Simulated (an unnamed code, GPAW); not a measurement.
## Accuracy in the optics of TiSeS (model structure)

How far do the settings move the optical read-outs of TiSeS (model structure)? The cell was made here by substitution or stacking, whether or not such a phase is known. The cell is first relaxed with the unnamed code.

Main program and level: GPAW 26.7.0; DFT, PBE, plane-wave PAW (GPAW data sets), scalar-relativistic, RPA, optical limit.

### 1. The structure

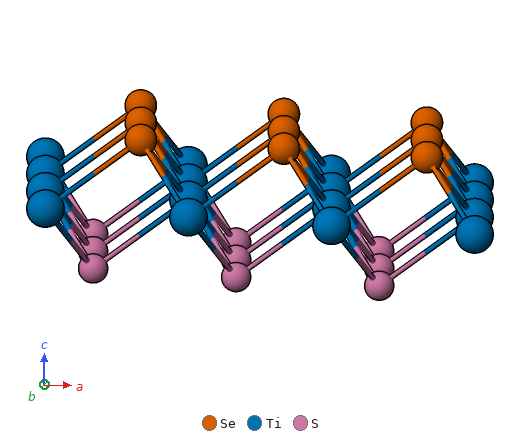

The starting structure, seen nearly edge on (selenium orange, titanium blue, sulfur pink). 3×3×1 cells are drawn. Some periodic images of atoms are drawn too.

The cell holds 3 atoms: 1 Se, 1 Ti and 1 S. Its edges and angles: a = 3.536 Å, b = 3.536 Å, c = 29.703 Å, α = 90.0°, β = 90.0°, γ = 120.0°. The S of the upper face replaced by Se in a single layer of TiS2. Vacuum lies along c. The height across the vacuum is the one that the program set for its solve, not the one typed.

### 2. Relaxation

Spectra hang on bond lengths, so the cell is first brought to its minimum.

This step: DFT, PBE, plane-wave PAW, default files, scalar-relativistic, relaxation (unnamed code).

input.yaml reads:

```yaml
crystal:
  lattice:
    - [3.5364918917, 2.9e-09, 0.0]
    - [-1.7682459484, 3.0626918171, 0.0]
    - [0.0, 0.0, 18.8475]
  atoms:
    - { symbol: Se, position: [0.6666666667, 0.3333333333, 0.57829673] }
    - { symbol: Ti, position: [0.0, 0.0, 0.5] }
    - { symbol: S, position: [0.3333333333, 0.6666666667, 0.42170327] }
  periodic: [true, true, false]
kpoints:
  mp_grid: { grid: [7, 7, 1] }
scf:
  occupations: { method: fermi_dirac, width: 0.05 }
hamiltonian:
  xc: pbe
output:
  forces: true
  stress: true
relax:
  f_tol: 0.02
  max_steps: 50
  cell: {}
```

The run is started by

```sh
> dft run input.yaml --threads 1 --pin off --max-ram 4096MiB --backend cpu --events-out ev --progress --plain --runs-dir out
```

Numbers of over 12 decimals in the logs are rounded to 6 here.

The program printed:

```text
[...]
F+E_penalty+E_count = -8874.46534198 eV   max|allowed force component| = 6.943e-4 eV/Å   (the final SCF, on the basis selected at the relaxed cell)
  cell:  # Å, volume = 309.4386 Å³
    - [3.468353, 2.865939497703971e-9, 0]
    - [-1.734177, 3.003682, 0]
    - [0, 0, 29.702790]
  atoms:
    - { symbol: Se, position: [0.666667, 0.333333, 0.368971] }
    - { symbol: Ti, position: [1.0075252145998625e-18, 0, 0.314027] }
    - { symbol: S, position: [0.333333, 0.666667, 0.268807] }
[key lines of the parts left out:]
SCF converged after 7 iterations
Free energy (F): -8874.465342 eV
Fermi energy:    -5.441768 eV
P = ½ c Tr σ = 0.0081 N/m
```

It took 25 s on 1 thread of Arm Neoverse V2, shared host; peak memory 0.45 GiB.

With the open boundary the program solves in a cell lengthened to 29.7 Å along the normal; volumes below are of that cell.

The steps of the relaxation:

```
step  energy less that of the first step (eV)  largest force component (eV/Å)  volume (Å³)
   1                                   0.0000                          1.7644       321.72
   2                                  -0.1540                          0.1735       313.14
   3                                  -0.1574                          0.0952       309.45
   4                                  -0.1578                          0.0263       309.32
   5                                  -0.1578                          0.0007       309.44
  6*                                  -0.1577                          0.0007       309.44
```

Relaxation steps marked * repeat the geometry before them on a plane-wave basis chosen anew for their cell, so energy and pressure can jump there.

The run keeps the 6 symmetry operations that it works with, so distortions that break them were not tested.

```
cell as run  before  after  change
      a (Å)   3.536  3.468  -1.9 %
      b (Å)   3.536  3.468  -1.9 %
```

The atoms that moved most (Å, along periodic axes as changes of fractional coordinates times the final cell, across vacuum about the mean position):

```
atom     dx     dy      dz  length
 Ti2  0.000  0.000  -0.096   0.096
 Se1  0.000  0.000   0.060   0.060
  S3  0.000  0.000   0.036   0.036
```

Final coordinates:

```xyz
3
Lattice="3.4684 0.0000 0.0000 -1.7342 3.0037 0.0000 0.0000 0.0000 29.7028" Properties=species:S:1:pos:R:3
Se    1.7342    1.0012   10.9595
Ti    0.0000    0.0000    9.3275
S     0.0000    2.0025    7.9843
```

The relaxation ends with a largest force component of 6.9e-4 eV/Å.

### 3. Ground state

First the ground state: is it a metal or has it a gap?

This step: DFT, PBE, plane-wave PAW (GPAW data sets), scalar-relativistic, ground state (GPAW 26.7.0).

The cell differs from the one that the last finished run ended in (c 29.703 → 18.848 Å).

gs.py reads:

```python
from ase import Atoms
from ase.dft.bandgap import bandgap
from gpaw import GPAW, PW, FermiDirac

atoms = Atoms(['Se', 'Ti', 'S'],
              cell=[[3.468353237702, 0.000000002864, 0.000000000000],
                    [-1.734176621332, 3.003682011716, 0.000000000000],
                    [0.000000000000, 0.000000000000, 18.847500000000]],
              scaled_positions=[[0.666666666667, 0.333333333333, 0.578927003600],
                                [0.000000000000, 0.000000000000, 0.492337382900],
                                [0.333333333333, 0.666666666667, 0.421072996400]],
              pbc=[True, True, False])
atoms.calc = GPAW(mode=PW(400), xc='PBE', kpts={'size': (7, 7, 1), 'gamma': True},
                  occupations=FermiDirac(0.05), maxiter=150, txt='gs.txt')
print('energy (eV)', atoms.get_potential_energy())
print('Fermi level (eV)', atoms.calc.get_fermi_level())
print('valence electrons', atoms.calc.get_number_of_electrons())
print('gap (eV)', bandgap(atoms.calc, output=None)[0])
print('direct gap (eV)', bandgap(atoms.calc, direct=True, output=None)[0])
atoms.calc.write('gs.gpw')
```

The run is started by

```sh
> OMP_NUM_THREADS=1 python gs.py
```

The program printed:

```text
__  _  _
 | _ |_)|_||  |
 |__||  | ||/\| - 26.7.0

Versions:
  Python: 3.12.14
  ASE:    3.29.0
  Numpy:  2.5.5
  Scipy:  1.18.1
  Libxc:  7.0.0

Input parameters:
  mode=PW(ecut=400.0),
  kpts=MonkhorstPack(size=(7, 7, 1), gamma=True),
  maxiter=150,
  occupations=Occupations(name='fermi-dirac', width=0.05, fixmagmom=False),
  xc=XC(name='PBE')

Diagonalizing LCAO Hamiltonian
Converting LCAO to pw mode

            Se
[...]
|          0 |       -59.520 |     2.000 |
|        ... |               |           |
|          2 |       -35.730 |     2.000 |
|          3 |       -35.730 |     2.000 |
[...]
|         17 |         2.926 |     0.000 |
|         18 |         3.365 |     0.000 |

No gap
No difference between direct/indirect transitions
vacuum-level: 3.627  # V

--- standard output ---
energy (eV) -17.821206
Fermi level (eV) -1.814382
valence electrons 24.0
gap (eV) 0.0
direct gap (eV) 0.0
[key lines of the parts left out:]
Converged in 14 steps
Free energy:     -17.825403
dipole moment: (-4.999767, -9.911699, 0.006293)  # |e|*Ang
```

This step gave:

| Property | Result |
| --- | --- |
| energy | -17.82 eV |
| Fermi energy | -1.814 eV |
| electrons | 24 |

There are states at the Fermi level within the smearing, so the occupations stay smeared and the carriers get a Drude term.

### 4. Bands for the response

The response needs many more empty bands than the density does.

This step: DFT, PBE, plane-wave PAW (GPAW data sets), scalar-relativistic, bands at fixed density (GPAW 26.7.0).

nscf.py reads:

```python
from ase.dft.bandgap import bandgap
from gpaw import GPAW, FermiDirac

calc = GPAW('gs.gpw').fixed_density(kpts={'size': (30, 30, 1), 'gamma': True}, nbands=53, convergence={'bands': 47},
                                    occupations=FermiDirac(0.05), txt='nscf.txt')
print('gap (eV)', bandgap(calc, output=None)[0])
print('direct gap (eV)', bandgap(calc, direct=True, output=None)[0])
print('top band over the Fermi level (eV)', min(calc.get_eigenvalues(kpt=k)[46] for k in range(len(calc.get_ibz_k_points()))) - calc.get_fermi_level())
calc.write('full.gpw', mode='all')
```

The run is started by

```sh
> OMP_NUM_THREADS=1 python nscf.py
```

The program printed:

```text
Diagonalizing LCAO Hamiltonian
Converting LCAO to pw mode
convergence criteria:
- Maximum integral of absolute [eigenst]ate change: 4e-08 eV^2 / valence electron
maximum number of iterations: 150

SCF iterations
|iter     |      energy | eigst |  dens |
|iter:   1||             | +3.36 |       |
|iter:   2||             | +2.00 |       |
|iter:   3||             | +1.10 |       |
[...]
|iter:  16||             | -7.02 |       |
|iter:  17||             | -7.39 |       |
|iter:  18||             | -7.70c|       |
SCF steps: 18
  __  _  _
 | _ |_)|_||  |
 |__||  | ||/\| - 26.7.0

Versions:
  Python: 3.12.14
  ASE:    3.29.0
  Numpy:  2.5.5
  Scipy:  1.18.1
  Libxc:  7.0.0

Input parameters:
  mode=PW(ecut=400.0),
  convergence={'bands': 47},
  gpts=array([16, 16, 90]),
  kpts=MonkhorstPack(size=(30, 30, 1), gamma=True),
  maxiter=150,
  nbands=53,
  occupations=Occupations(name='fermi-dirac', width=0.05, fixmagmom=False),
  parallel={},
  xc=XC(name='PBE')

--- standard output ---
gap (eV) 0.0
direct gap (eV) 0.0
top band over the Fermi level (eV) 17.164244
```

### 5. Dielectric function, RPA

Transitions between filled and empty bands, summed over the zone, give the optical response, so mesh, band count and broadening shape it.

The induced potential is part of this response.

This step: DFT, PBE, plane-wave PAW (GPAW data sets), scalar-relativistic, RPA, optical limit (GPAW 26.7.0).

df.py reads:

```python
from gpaw.response.df import DielectricFunction

df = DielectricFunction('full.gpw', frequencies={'type': 'nonlinear', 'domega0': 0.03, 'omega2': 8},
                        ecut=30,
                        eta=0.2,
                        nbands=47,
                        truncation='2D',
                        rate=0.03,
                        txt='df.txt')
for direction in ['x', 'z']:
    df.get_polarizability(xc='RPA', direction=direction, filename=f'df_{direction}.csv')
```

The run is started by

```sh
> OMP_NUM_THREADS=1 python df.py
```

The program printed:

```text
Using integrator: PointIntegrator
NonLinearFrequencyDescriptor(from 0.000 to 79.533 eV, 519 points)
Nonperiodic BCs:  [False False  True]
Using integrator: PointIntegrator
NonLinearFrequencyDescriptor(from 0.000 to 79.533 eV, 519 points)
Nonperiodic BCs:  [False False  True]
Using integrator: PointIntegrator

Calculating chi0 body with:
    Ground state adapter containing:
    Number of spins: 1
    Number of kpoints: 900
    Number of irreducible kpoints: 91
    Number of completely occupied states: 10
    Number of partially occupied states: 14

[...]
Integral kind: spectral function wings

Calculating drude chi0 with:
    Number of frequency points:519
    Plasma frequency decay rate: 0.03 eV

    Ground state adapter containing:
    Number of spins: 1
    Number of kpoints: 900
    Number of irreducible kpoints: 91
    Number of completely occupied states: 10
    Number of partially occupied states: 14

Symmetries of q_c:
    Direct symmetries (Uq -> q): 6
    Indirect symmetries (TUq -> q): 6
In total 12 allowed symmetries.

91 groups of equivalent kpoints. 89.888889% reduction.

Integral kind: intraband
Plasma frequency:
[[1.2-0.j 0. -0.j 0. -0.j]
 [0. -0.j 1.2-0.j 0. +0.j]
 [0. -0.j 0. +0.j 0. -0.j]]
```

Numbers from this step:

```
strongest absorbance peak : 4.436 eV
peak absorbance           : 10.90 %
```

The absorbance of the free sheet, E ∥ x has structure finer than the step of the table below, so its rows give means over 1 eV, whole bins alone (the curve runs from 0.305 to 15.0 eV). Peaks (eV: height): 1.3: 9.35, 4.4: 10.9, 10.2: 9.79.

Table of absorbance of the free sheet, E ∥ x by photon energy; means over each step:

```
photon energy (eV)  absorbance of the free sheet, E ∥ x (%)
                 1                                     5.60
                 2                                     5.11
                 3                                     6.15
                 4                                     10.2
                 5                                     9.40
                 6                                     6.16
                 7                                     4.46
                 8                                     6.28
                 9                                     8.44
                10                                     9.16
                11                                     7.85
                12                                     6.71
                13                                     6.38
                14                                     6.39
```

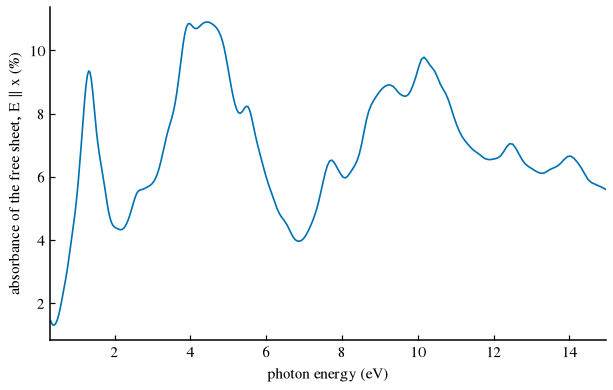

Absorbance of the free sheet, E ∥ x, plotted against photon energy.

### 6. Fewer bands

Against step 5, at the same geometry, the band count changes.

How many empty bands does the window need?

df.py: that of step 5 with these lines changed.

```diff
@@ -5,3 +5,3 @@
                         eta=0.2,
-                        nbands=47,
+                        nbands=23,
                         truncation='2D',
@@ -9,3 +9,3 @@
                         txt='df.txt')
-for direction in ['x', 'z']:
+for direction in ['x']:
     df.get_polarizability(xc='RPA', direction=direction, filename=f'df_{direction}.csv')
```

The run is started by

```sh
> OMP_NUM_THREADS=1 python df.py
```

The program printed:

```text
Using integrator: PointIntegrator
NonLinearFrequencyDescriptor(from 0.000 to 67.765 eV, 502 points)
Nonperiodic BCs:  [False False  True]
Using integrator: PointIntegrator
NonLinearFrequencyDescriptor(from 0.000 to 67.765 eV, 502 points)
Nonperiodic BCs:  [False False  True]
Using integrator: PointIntegrator

Calculating chi0 body with:
    Ground state adapter containing:
    Number of spins: 1
    Number of kpoints: 900
    Number of irreducible kpoints: 91
    Number of completely occupied states: 10
    Number of partially occupied states: 14

[...]
Integral kind: spectral function wings

Calculating drude chi0 with:
    Number of frequency points:502
    Plasma frequency decay rate: 0.03 eV

    Ground state adapter containing:
    Number of spins: 1
    Number of kpoints: 900
    Number of irreducible kpoints: 91
    Number of completely occupied states: 10
    Number of partially occupied states: 14

Symmetries of q_c:
    Direct symmetries (Uq -> q): 6
    Indirect symmetries (TUq -> q): 6
In total 12 allowed symmetries.

91 groups of equivalent kpoints. 89.888889% reduction.

Integral kind: intraband
Plasma frequency:
[[1.2-0.j 0. -0.j 0. -0.j]
 [0. -0.j 1.2-0.j 0. +0.j]
 [0. -0.j 0. +0.j 0. -0.j]]
```

Read-outs, printed or worked out from the files:

```
strongest absorbance peak : 4.469 eV
peak absorbance           : 11.07 %
```

The runs together. Table of absorbance of the free sheet by photon energy; read off at these points:

```
photon energy (eV)  base run (%)  fewer bands (%)
              0.50          1.53             1.53
              1.00          5.36             5.37
              1.31          9.33             9.36
              1.50          7.67             7.72
              2.00          4.40             4.45
              2.50          5.19             5.22
              3.00          5.80             5.83
              3.50          7.83             7.89
              4.00          10.8             10.9
              4.42          10.9             11.1
              4.50          10.9             11.1
              5.00          9.37             9.61
              5.50          8.23             8.31
              6.00          5.99                -
              6.50          4.57                -
              7.00          4.07                -
              7.50          5.84                -
              8.00          6.03                -
              8.50          6.94                -
              9.00          8.71                -
              9.50          8.66                -
             10.00          9.38                -
             10.17          9.78                -
             10.50          9.20                -
             11.00          7.73                -
             11.50          6.82                -
             12.00          6.56                -
             12.50          7.03                -
             13.00          6.26                -
             13.50          6.24                -
             14.00          6.65                -
             14.50          5.91                -
```

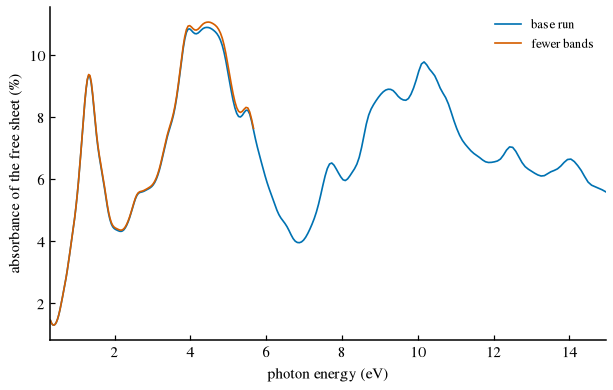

Absorbance of the free sheet, plotted against photon energy.

The strongest peak goes from 4.44 to 4.47 eV.

### 7. Broadening, 0.02 eV

Only the lines' width or shape changes, not the transitions.

df.py: that of step 6 with these lines changed.

```diff
@@ -4,4 +4,4 @@
                         ecut=30,
-                        eta=0.2,
-                        nbands=23,
+                        eta=0.02,
+                        nbands=47,
                         truncation='2D',
```

The run is started by

```sh
> OMP_NUM_THREADS=1 python df.py
```

The program printed:

```text
Using integrator: PointIntegrator
NonLinearFrequencyDescriptor(from 0.000 to 79.533 eV, 519 points)
Nonperiodic BCs:  [False False  True]
Using integrator: PointIntegrator
NonLinearFrequencyDescriptor(from 0.000 to 79.533 eV, 519 points)
Nonperiodic BCs:  [False False  True]
Using integrator: PointIntegrator

Calculating chi0 body with:
    Ground state adapter containing:
    Number of spins: 1
    Number of kpoints: 900
    Number of irreducible kpoints: 91
    Number of completely occupied states: 10
    Number of partially occupied states: 14

[...]
Integral kind: spectral function wings

Calculating drude chi0 with:
    Number of frequency points:519
    Plasma frequency decay rate: 0.03 eV

    Ground state adapter containing:
    Number of spins: 1
    Number of kpoints: 900
    Number of irreducible kpoints: 91
    Number of completely occupied states: 10
    Number of partially occupied states: 14

Symmetries of q_c:
    Direct symmetries (Uq -> q): 6
    Indirect symmetries (TUq -> q): 6
In total 12 allowed symmetries.

91 groups of equivalent kpoints. 89.888889% reduction.

Integral kind: intraband
Plasma frequency:
[[1.2-0.j 0. -0.j 0. -0.j]
 [0. -0.j 1.2-0.j 0. +0.j]
 [0. -0.j 0. +0.j 0. -0.j]]
```

The sum runs over mesh points 0.07 Å⁻¹ apart with no interpolation, so peaks are partly noise of the mesh, and the Drude plasma energy, a sum over the Fermi surface, isn't converged.

The absorbance of the free sheet has structure finer than the step of the table below, so its rows give means over 0.5 eV, whole bins alone (the curve runs from 0.305 to 15.0 eV). Peaks (eV: height): base run 1.31: 9.35, 4.42: 10.9, 10.17: 9.79; broadening, 0.02 eV 1.35: 18.8, 3.89: 15.0, 4.33: 13.0, 5.51: 11.6, 9.35: 10.1, 10.17: 12.5, 10.45: 11.3.

The runs together. Absorbance of the free sheet against photon energy; means over each step:

```
photon energy (eV)  base run (%)  broadening, 0.02 eV (%)
               1.0          5.66                     6.73
               1.5          7.69                     9.51
               2.0          4.58                     3.14
               2.5          5.11                     5.03
               3.0          5.91                     5.42
               3.5          7.95                     7.87
               4.0          10.6                     12.1
               4.5          10.8                     11.8
               5.0          9.35                     9.47
               5.5          7.93                     8.16
               6.0          6.04                     5.61
               6.5          4.55                     3.76
               7.0          4.17                     3.22
               7.5          5.76                     6.07
               8.0          6.16                     5.76
               8.5          7.07                     7.00
               9.0          8.66                     9.23
               9.5          8.70                     8.75
              10.0          9.30                     9.97
              10.5          9.16                     9.50
              11.0          7.79                     7.68
              11.5          6.83                     6.62
              12.0          6.59                     6.25
              12.5          6.88                     7.28
              13.0          6.28                     6.04
              13.5          6.23                     6.07
              14.0          6.55                     6.92
              14.5          5.98                     5.90
```

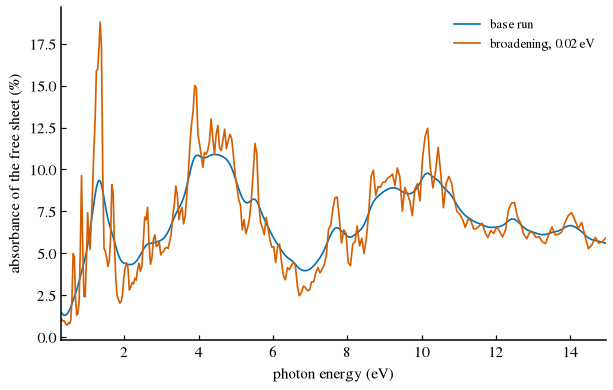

Absorbance of the free sheet, plotted against photon energy.

[end of part 1 of 2]

[Machine, clock and banner lines and Python warnings are left out of the logs.]

[Logs are printed without paths, hosts, clocks, repeated set-up lines and the standing remarks that a program may print on its own settings, such as how far it seeks lower states.]

[Hosts, paths, dates, database ids (printed as entryN), source tags and the programs' standing remarks are cut or masked in the printed files.]
